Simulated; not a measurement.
# Cost against accuracy in the optics of HfS2 (model structure)

How far do the settings move the optical read-outs of HfS2 (model structure)? The cell was made here by substitution or stacking, whether or not such a phase is known.

Program: an electronic-structure code. Level of theory: DFT, PBE, plane-wave PAW, default files, scalar-relativistic, independent-particle optical response without local fields. Results are calculated unless marked as measured.

### 1. The starting structure

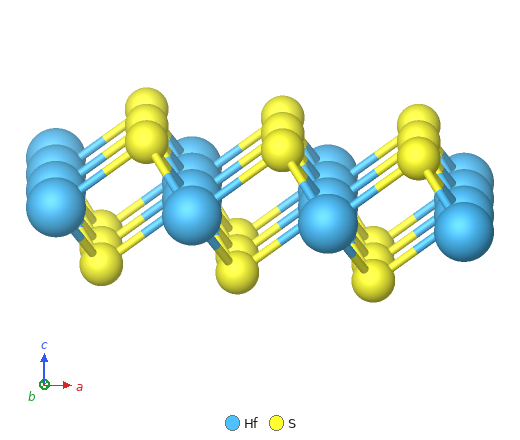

Start, viewed nearly edge on; hafnium blue, sulfur yellow. 3×3×1 cells are drawn. Some periodic images of atoms are drawn too.

The cell holds 3 atoms: 1 Hf and 2 S. Its edges and angles: a = 3.536 Å, b = 3.536 Å, c = 29.703 Å, α = 90.0°, β = 90.0°, γ = 120.0°. All Ti replaced by Hf in a single layer of TiS2. Vacuum lies along c. The height across the vacuum is the one that the program set for its solve, not the one typed.

### 2. Relaxation

The structure was built or cut out here, so it is relaxed before any spectrum is computed.

This step: DFT, PBE, plane-wave PAW, default files, scalar-relativistic, relaxation.

File input.yaml:

```yaml
crystal:
  lattice:
    - [3.53649189, 0.0, 0.0]
    - [-1.76824595, 3.06269182, 0.0]
    - [0.0, 0.0, 18.8475]
  atoms:
    - { symbol: Hf, position: [0.0, 0.0, 0.5] }
    - { symbol: S, position: [0.33333333, 0.66666667, 0.42170327] }
    - { symbol: S, position: [0.66666667, 0.33333333, 0.57829673] }
  periodic: [true, true, false]
kpoints:
  mp_grid: { grid: [9, 9, 1] }
scf:
  occupations: { method: fermi_dirac, width: 0.05 }
hamiltonian:
  xc: pbe
  pseudopotentials: { kind: paw }
output:
  forces: true
  stress: true
relax:
  f_tol: 0.02
  max_steps: 50
  cell: {}
```

Started as:

```sh
dft run input.yaml --threads 4 --pin off --max-ram 8192MiB --backend cpu --events-out ev --progress --plain --runs-dir out
```

Numbers of over 12 decimals in the logs are rounded to 6 here.

The program printed:

```text
[...]
F+E_penalty+E_count = -17530.20499276 eV   max|allowed force component| = 9.187e-3 eV/Å   (the final SCF, on the basis selected at the relaxed cell)
  cell:  # Å, volume = 343.1785 Å³
    - [3.652549, 2.9814861380228175e-9, 0]
    - [-1.826275, 3.163200, 0]
    - [0, 0, 29.702790]
  atoms:
    - { symbol: Hf, position: [0, 0, 0.317268] }
    - { symbol: S, position: [0.333333, 0.666667, 0.268614] }
    - { symbol: S, position: [0.666667, 0.333333, 0.365923] }
[key lines of the parts left out:]
SCF converged after 7 iterations
Free energy (F): -17530.204993 eV
Fermi energy:    -5.770263 eV
P = ½ c Tr σ = 0.0037 N/m
```

Wall time 13 s (4 threads of Intel Xeon Platinum 8488C (Sapphire Rapids), shared host); peak memory 0.69 GiB.

With the open boundary the program solves in a cell lengthened to 29.7 Å along the normal; volumes below are of that cell.

Relaxation path:

```
step  energy less that of the first step (eV)  largest force component (eV/Å)  volume (Å³)
   1                                   0.0000                          0.2822       321.72
   2                                  -0.0779                          0.0206       343.85
   3                                  -0.0780                          0.0096       343.18
  4*                                  -0.0787                          0.0092       343.18
```

Relaxation steps marked * repeat the geometry before them on a plane-wave basis chosen anew for their cell, so energy and pressure can jump there.

Forces are held to the 12 operations that the run works with; a distortion that breaks them can't arise in this run.

```csv
cell as run,before,after,change
a (Å),3.536,3.653,+3.3 %
b (Å),3.536,3.653,+3.3 %
```

The atoms that moved most (Å, along periodic axes as changes of fractional coordinates times the final cell, across vacuum about the mean position):

```csv
atom,dx,dy,dz,length
S3,0.000,0.000,-0.031,0.031
S2,0.000,0.000,0.031,0.031
```

Final coordinates:

```
Hf S
1.0
     3.65255    0.00000    0.00000
    -1.82627    3.16320    0.00000
     0.00000    0.00000   29.70279
Hf S
1 2
Cartesian
  0.0000 0.0000 9.4238
  0.0000 2.1088 7.9786
  1.8263 1.0544 10.8689
```

The relaxation ends with a largest force component of 0.0092 eV/Å.

### 3. Spectrum

The spectrum is a sum over vertical transitions between filled and empty bands at the fixed density, so many empty bands are needed.

This step: DFT, PBE, plane-wave PAW, default files, scalar-relativistic, independent-particle optical response without local fields.

File input.yaml:

```yaml
crystal:
  lattice:
    - [3.6525492013, 3.0e-09, 0.0]
    - [-1.8262746032, 3.1632003954, 0.0]
    - [0.0, 0.0, 17.89]
  atoms:
    - { symbol: Hf, position: [0.0, 0.0, 0.5] }
    - { symbol: S, position: [0.3333333333, 0.6666666667, 0.4192190884] }
    - { symbol: S, position: [0.6666666667, 0.3333333333, 0.5807809116] }
kpoints:
  mp_grid: { grid: [8, 8, 1] }
scf:
  occupations: { method: fixed }
hamiltonian:
  xc: pbe
  pseudopotentials: { kind: paw }
output:
  optics:
    e_range: [0, 15]
    de: 0.05
    sigma: 0.1
    nscf_kmesh: { grid: [15, 15, 1] }
    bands: { spectra_wanted_up_to: 15 }
```

The program printed:

```text
[...]
Crystal: 3 atoms, lattice volume = 206.696 Å³
Basis set: ecut = 420 eV, 3935 PW (Γ)
Bands: 23, of which v1, the nominal top of the filled ones, is band 19 counted from 1 (18 counted from 0)
[...]
k-points: 10 of 64
[...]
SCF 1 converged in 10 iterations: F = -17530.204068 eV  dr2 = 5.03e-13
[...]
SCF converged after 10 iterations
Free energy (F): -17530.204068 eV
[...]
Fermi energy:    -1.439906 eV
[...]
(head of the table of spectra)
# eps_inf(xx yy zz) = 4.150657 4.150657 2.826986
# eps_inf_bands = all
# eps_inf_summed_bands(xx yy zz) = 4.136417 4.136417 2.812217
# eps_inf_completed(xx yy zz) = 4.150657 4.150657 2.826986
# k_sum = mesh_cells
# eps2_relative_error = 0.0007
# eps_inf_relative_error = 0.0038
# f_sum_n_eff(xx yy zz) = 21.189036 21.189036 21.119233 of n_electrons = 38.000000
# f_sum_n_eff_momentum_only(xx yy zz) = 22.969330 22.969330 22.970709
# n_bands = 60
# n_bands_set_by = photon_energy
# valid_up_to_ev = 20.512316
# evaluated_top_ev = 84.350000
# all_electron_strengths = true
# band_completion = completed
# lanczos_steps = 7
# wanted_up_to_ev = 15.000000
# change_inside_cells = 0.0002 (estimated)
```

Wall time 26 s (4 threads); peak memory 1.1 GiB; 72 s of CPU time.

Numbers from this step:

* static polarisability along x: 4.485 Å
* onset (0.5 % absorbance, or the direct gap if higher): 2.072 eV
* strongest absorbance peak: 2.570 eV
* peak absorbance: 20.72 %
* least direct gap on the mesh: 2.072 eV
* bands summed: 60
* spectra valid up to: 20.51 eV
* program's estimate of the k-sum error in Im epsilon: 0.07 %
* electrons in the f-sum: 21.19

The absorbance of the free sheet, E ∥ x or y has structure finer than the step of the table below, so its rows give means over 1 eV, whole bins alone (the curve runs from 0 to 15 eV). Peaks (eV: height): 2.5: 20.6, 4.6: 7.10, 5.3: 18.4, 6.3: 18.4, 8.8: 12.0, 9.8: 11.6, 13.3: 9.44.

The absorbance of the free sheet, E ∥ x or y by photon energy; means over each step:

| photon energy (eV) | absorbance of the free sheet, E ∥ x or y (%) |
| --- | --- |
| 1 | 0 |
| 2 | 3.92 |
| 3 | 9.96 |
| 4 | 3.50 |
| 5 | 9.05 |
| 6 | 15.2 |
| 7 | 13.3 |
| 8 | 9.41 |
| 9 | 9.91 |
| 10 | 9.84 |
| 11 | 6.32 |
| 12 | 7.10 |
| 13 | 7.43 |
| 14 | 6.64 |

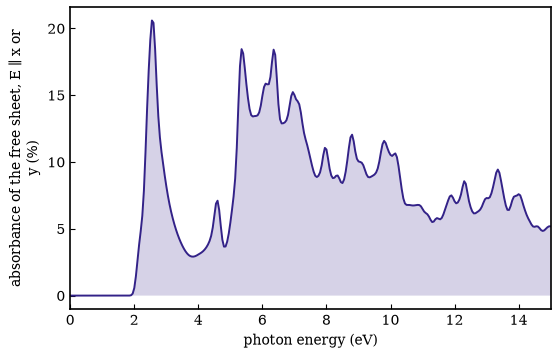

Absorbance of the free sheet, E ∥ x or y against photon energy.

### 4. Spin-orbit coupling

Does spin-orbit coupling matter here? It needs spinor wave functions, so it costs several times more.

This step: DFT, PBE, plane-wave PAW, default files, with spin-orbit coupling, independent-particle optical response without local fields.

input.yaml: that of step 3 with these lines changed.

```diff
@@ -15,3 +15,6 @@
   xc: pbe
-  pseudopotentials: { kind: paw }
+  pseudopotentials: { kind: paw_fr }
+magnetization:
+  noncollinear: true
+  spin_orbit: true
 output:
```

The program printed:

```text
[...]
Crystal: 3 atoms, lattice volume = 206.696 Å³
Basis set: ecut = 420 eV, 3935 PW (Γ)
Bands: 46, of which v1, the nominal top of the filled ones, is band 38 counted from 1 (37 counted from 0)
[...]
k-points: 10 of 64
[...]
SCF 1 converged in 11 iterations: F = -17548.840531 eV  dr2 = 6.55e-12
[...]
SCF converged after 11 iterations
Magnetization: |M| = 0.0000 μB,  M = (+0.0000, +0.0000, +0.0000) μB
[...]
Free energy (F): -17548.840531 eV
[...]
Fermi energy:    -1.372254 eV
[...]
(head of the table of spectra)
# eps_inf(xx yy zz) = 4.150267 4.150267 2.825487
# eps_inf_bands = all
# eps_inf_summed_bands(xx yy zz) = 4.135856 4.135856 2.810537
# eps_inf_completed(xx yy zz) = 4.150267 4.150267 2.825487
# k_sum = mesh_cells
# eps2_relative_error = 0.0017
# eps_inf_relative_error = 0.0038
# f_sum_n_eff(xx yy zz) = 21.177122 21.177122 21.104974 of n_electrons = 38.000000
# f_sum_n_eff_momentum_only(xx yy zz) = 22.957061 22.957061 22.957201
# n_bands = 119
# n_bands_set_by = photon_energy
# valid_up_to_ev = 20.470311
# evaluated_top_ev = 84.250000
# all_electron_strengths = true
# band_completion = completed
# lanczos_steps = 7
# wanted_up_to_ev = 15.000000
# change_inside_cells = 0.0002 (estimated)
```

It took 3.1 min on 4 threads; peak memory 2.1 GiB; 8.8 min of CPU time.

This step gave:

- onset (0.5 % absorbance, or the direct gap if higher): 1.981 eV
- strongest absorbance peak: 2.613 eV
- peak absorbance: 19.65 %
- least direct gap on the mesh: 1.981 eV
- bands summed: 119
- spectra valid up to: 20.47 eV
- program's estimate of the k-sum error in Im epsilon: 0.17 %
- electrons in the f-sum: 21.18

The absorbance of the free sheet has structure finer than the step of the table below, so its rows give means over 1 eV, whole bins alone (the curve runs from 0 to 15 eV). Peaks (eV: height): base run 2.5: 20.6, 4.6: 7.10, 5.3: 18.4, 6.3: 18.4, 8.8: 12.0, 9.8: 11.6, 13.3: 9.44; spin-orbit coupling 2.6: 19.6, 5.4: 17.9, 6.4: 17.7, 7.0: 16.0, 8.0: 11.5, 8.8: 11.8, 10.0: 11.5.

The runs together. The absorbance of the free sheet by photon energy; means over each step:

```csv
photon energy (eV),base run (%),spin-orbit coupling (%)
1,0,0
2,3.92,4.13
3,9.96,9.85
4,3.50,3.61
5,9.05,8.57
6,15.2,15.1
7,13.3,13.5
8,9.41,9.67
9,9.91,9.94
10,9.84,9.90
11,6.32,6.24
12,7.10,7.02
13,7.43,7.57
14,6.64,6.49
```

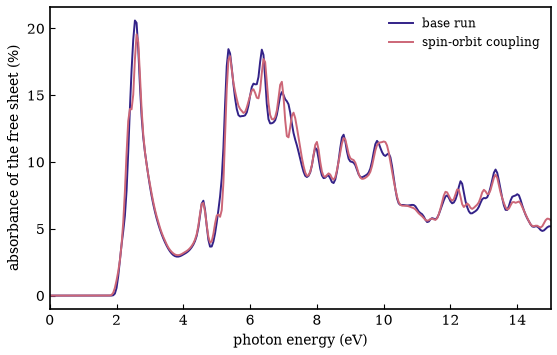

Absorbance of the free sheet, plotted against photon energy.

The static polarisability hardly moves (4.485 to 4.485 Å), the least direct gap goes from 2.07 to 1.98 eV, the onset goes from 2.07 to 1.98 eV and the strongest peak goes from 2.57 to 2.61 eV, at 7.2 times the base run's time.

### 5. Open boundary along the normal

Images of the sheet along the normal can still act on each other, so their distance or their coupling is changed.

This step: DFT, PBE, plane-wave PAW, default files, scalar-relativistic, independent-particle optical response without local fields.

input.yaml: that of step 4 with these lines changed.

```diff
@@ -9,2 +9,3 @@
     - { symbol: S, position: [0.6666666667, 0.3333333333, 0.5807809116] }
+  periodic: [true, true, false]
 kpoints:
@@ -15,6 +16,3 @@
   xc: pbe
-  pseudopotentials: { kind: paw_fr }
-magnetization:
-  noncollinear: true
-  spin_orbit: true
+  pseudopotentials: { kind: paw }
 output:
```

The program printed:

```text
[...]
Crystal: 3 atoms, lattice volume = 341.768 Å³
Basis set: ecut = 420 eV, 6567 PW (Γ)
Bands: 23, of which v1, the nominal top of the filled ones, is band 19 counted from 1 (18 counted from 0)
[...]
k-points: 10 of 64
[...]
SCF 1 converged in 10 iterations: F = -17530.204132 eV  dr2 = 3.81e-12
[...]
SCF converged after 10 iterations
Free energy (F): -17530.204132 eV
[...]
Fermi energy:    -6.406967 eV
[...]
(head of the table of spectra)
# eps_inf(xx yy zz) = 2.905447 2.905447 2.104932
# eps_inf_bands = all
# eps_inf_summed_bands(xx yy zz) = 2.897096 2.897096 2.096348
# eps_inf_completed(xx yy zz) = 2.905447 2.905447 2.104932
# k_sum = mesh_cells
# eps2_relative_error = 0.0007
# eps_inf_relative_error = 0.0039
# f_sum_n_eff(xx yy zz) = 21.255367 21.255367 21.194664 of n_electrons = 38.000000
# f_sum_n_eff_momentum_only(xx yy zz) = 23.056203 23.056203 23.062728
# n_bands = 74
# n_bands_set_by = photon_energy
# valid_up_to_ev = 21.265737
# evaluated_top_ev = 85.150000
# all_electron_strengths = true
# band_completion = completed
# lanczos_steps = 6
# wanted_up_to_ev = 15.000000
# change_inside_cells = 0.0001 (estimated)
```

The job ended after 57 s (4 threads; peak memory 1.6 GiB).

Numbers from this step:

| Quantity | Value |
| --- | --- |
| onset (0.5 % absorbance, or the direct gap if higher) | 2.072 eV |
| strongest absorbance peak | 2.570 eV |
| peak absorbance | 20.72 % |
| least direct gap on the mesh | 2.072 eV |
| bands summed | 74 |
| spectra valid up to | 21.27 eV |
| program's estimate of the k-sum error in Im epsilon | 0.07 % |
| electrons in the f-sum | 21.26 |

The absorbance of the free sheet has structure finer than the step of the table below, so its rows give means over 1 eV, whole bins alone (the curve runs from 0 to 15 eV). Peaks (eV: height): base run 2.5: 20.6, 4.6: 7.10, 5.3: 18.4, 6.3: 18.4, 8.8: 12.0, 9.8: 11.6, 13.3: 9.44; open boundary along the normal 2.5: 20.6, 5.3: 18.4, 6.3: 18.4, 8.8: 11.9, 9.8: 11.8, 12.3: 9.46, 13.4: 8.65.

The runs together. The absorbance of the free sheet by photon energy; means over each step:

| photon energy (eV) | base run (%) | open boundary along the normal (%) |
| --- | --- | --- |
| 1 | 0 | 0 |
| 2 | 3.92 | 3.92 |
| 3 | 9.96 | 9.96 |
| 4 | 3.50 | 3.50 |
| 5 | 9.05 | 9.05 |
| 6 | 15.2 | 15.2 |
| 7 | 13.3 | 13.3 |
| 8 | 9.41 | 9.44 |
| 9 | 9.91 | 9.86 |
| 10 | 9.84 | 9.92 |
| 11 | 6.32 | 6.28 |
| 12 | 7.10 | 7.11 |
| 13 | 7.43 | 7.31 |
| 14 | 6.64 | 6.80 |

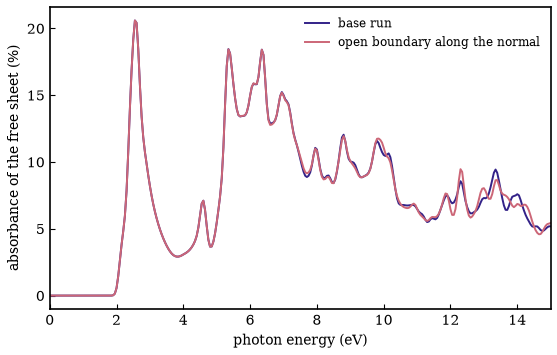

Absorbance of the free sheet, plotted against photon energy.

The static polarisability stays at 4.49 Å, the least direct gap stays at 2.07 eV, the onset stays at 2.07 eV and the strongest peak stays at 2.57 eV, at 2.2 times the base run's time.

### 6. One more variant

In this try the input is made faulty on purpose, to show what that does.

input.yaml: that of step 5 with these lines changed.

```diff
@@ -9,3 +9,2 @@
     - { symbol: S, position: [0.6666666667, 0.3333333333, 0.5807809116] }
-  periodic: [true, true, false]
 kpoints:
@@ -14,2 +13,3 @@
   occupations: { method: fixed }
+  max_iter: 60
 hamiltonian:
@@ -24 +24,3 @@
     bands: { spectra_wanted_up_to: 15 }
+basis:
+  ecutwfc: 60
```

The program printed:

```text
Warning: basis.ecutwfc = 60 eV is below the records' recommended 420 eV, and the density's cutoff is lower with it unless basis.ecutrho_ratio is high enough to keep the records' density cutoff: compare with a run at a higher cutoff
Warning: basis.ecutrho_ratio 4 (ecutrho = 240 eV, dense FFT grid 10×10×48): the grid does not resolve the core-correction charge of Hf (measure 10.50 e/Å^2.5), S (4.08); warned from 0.08. The energy and each atom's force then go with where the atoms sit on the grid: [figures from the program's tests cut] If this deck is also warned that a cutoff or its ratio is below what is recommended, mend that before anything bel [...]
[...]
Crystal: 3 atoms, lattice volume = 206.696 Å³
Basis set: ecut = 60 eV, 203 PW (Γ)
Bands: 23, of which v1, the nominal top of the filled ones, is band 19 counted from 1 (18 counted from 0)
Symmetry: 12 space group operations
[...]
k-points: 10 of 64
[...]
SCF iter   1: F=—  HF=-17126.747717 eV  |F-HF|=—  |Δ(HF+E_count)|=         —  Δρ=1.03e0  dr2=3.13e3  ethr=1.77e-3  ⟨swp⟩=5.8  Hψ=1097  notcnv=0  defer=19
[...]
SCF iter  15: F=-15294.945422 eV  HF=-15294.945422 eV  |F-HF|=1.27e-11  |Δ(HF+E_count)|=  2.36e-11  Δρ=1.13e-8  dr2=4.64e-13  ethr=1.00e-12  ⟨swp⟩=14.0  Hψ=1369  notcnv=0
SCF 1 converged in 15 iterations: F = -15294.945422 eV  dr2 = 4.64e-13
[...]
NSCF: frozen V_eff on 27 k-points
[...]
output.optics treated this state as an insulator: at every k-point that it summed the same number of bands is full, by the fillings or by a gap over which no carriers count (output.optics.smearing_carriers). But over those k-points and any high-symmetry points off the mesh that the run solved, at its own density, the highest filled band and the lowest empty one do not stand apart: band 18 reaches -12.1726 eV at k = (0.0000, 0.0000, 0.0000) and band 19 falls to -13.6630 eV at k = (0.5000, -0.0000, 0.0000) (bands counted from 0, k in fractional coordinates): by these levels they overlap by 1.490 eV. [rest of the remark cut]
output.optics: what the bands over the 44 summed would add to eps1, eps2 and the energy-loss function is held between a lower and an upper bound (2 Lanczos steps). eps1, eps2 and their loss function (loss_summed_bands) are given on every row as the summed bands alone make them. Along an axis, on a row where the two bounds hold the loss function to about 1 % of the greater of itself and 0.5 % of |1/eps|, its cell (loss_completed) is given, with the completed eps1 and eps2 that it is formed of (a cell that is left empty reads nan in the table and null in the record). The two bounds hold it so along every axis on all 301 rows up to 15.000 eV. [rest of the remark cut]
SCF converged after 15 iterations
Free energy (F): -15294.945422 eV
[...]
Internal energy: -15294.945422 eV  (E = F + TS)
E sigma→0 (E₀):  -15294.945422 eV
Fermi energy:    -12.172576 eV
[...]
--- Band table (eV; the first three rows and the last of 10) ---
  k-point 0: bands = [... 15 lower, -19.0474, -19.0474, -14.2115, -12.1726, -9.8991, -9.8991, -8.5108, -8.5108]
  k-point 1: bands = [... 15 lower, -22.4988, -20.7855, -20.0932, -14.3703, -11.3429, -11.0142, -10.6822, -10.3272]
  k-point 2: bands = [... 15 lower, -23.0399, -21.3680, -20.7249, -14.7107, -12.3029, -11.9516, -11.9206, -11.1119]
  k-point 9: bands = [... 15 lower, -18.0352, -17.9004, -16.8100, -13.1012, -12.7553, -12.3173, -12.0419, -10.3932]
```

Run time: 7.3 s. Hardware: 4 threads; peak memory 0.63 GiB; 18 s of CPU time.

The run finished. A setting was moved off its sound value on purpose, so it serves as a test and not as the result.

The fault put into the input: a cutoff far too low (basis = {"ecutwfc": 60}).

The cure is to go back to the base run's input.

The static polarisability goes from 4.49 to 25.0 Å, the least direct gap goes from 2.07 to 0.198 eV, the onset goes from 2.07 to 0.198 eV and the strongest peak goes from 2.57 to 2.22 eV, in 28 % of the base run's time.

The absorbance of the free sheet has structure finer than the step of the table below, so its rows give means over 1 eV, whole bins alone (the curve runs from 0 to 15 eV). Peaks (eV: height): sound run 2.5: 20.6, 4.6: 7.10, 5.3: 18.4, 6.3: 18.4, 8.8: 12.0, 9.8: 11.6, 13.3: 9.44; this run 2.2: 13.7, 2.7: 10.5, 6.1: 8.04, 8.3: 10.1, 9.1: 11.4, 10.2: 12.8, 10.9: 7.14.

The runs together. Absorbance of the free sheet against photon energy; means over each step:

| photon energy (eV) | sound run (%) | this run (%) |
| --- | --- | --- |
| 1 | 0 | 2.13 |
| 2 | 3.92 | 6.17 |
| 3 | 9.96 | 5.96 |
| 4 | 3.50 | 4.14 |
| 5 | 9.05 | 2.82 |
| 6 | 15.2 | 6.20 |
| 7 | 13.3 | 5.49 |
| 8 | 9.41 | 4.68 |
| 9 | 9.91 | 9.12 |
| 10 | 9.84 | 10.6 |
| 11 | 6.32 | 5.25 |
| 12 | 7.10 | 4.83 |
| 13 | 7.43 | 3.95 |
| 14 | 6.64 | 2.71 |

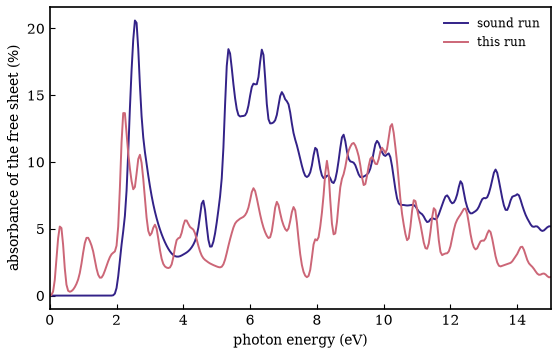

Absorbance of the free sheet, plotted against photon energy.

(Continued in part 2 of 2.)

[Logs are printed without paths, hosts, clocks, repeated set-up lines and the standing remarks that a program may print on its own settings, such as how far it seeks lower states.]

[Hosts, paths, dates, database ids (printed as entryN), source tags and the programs' standing remarks are cut or masked in the printed files.]
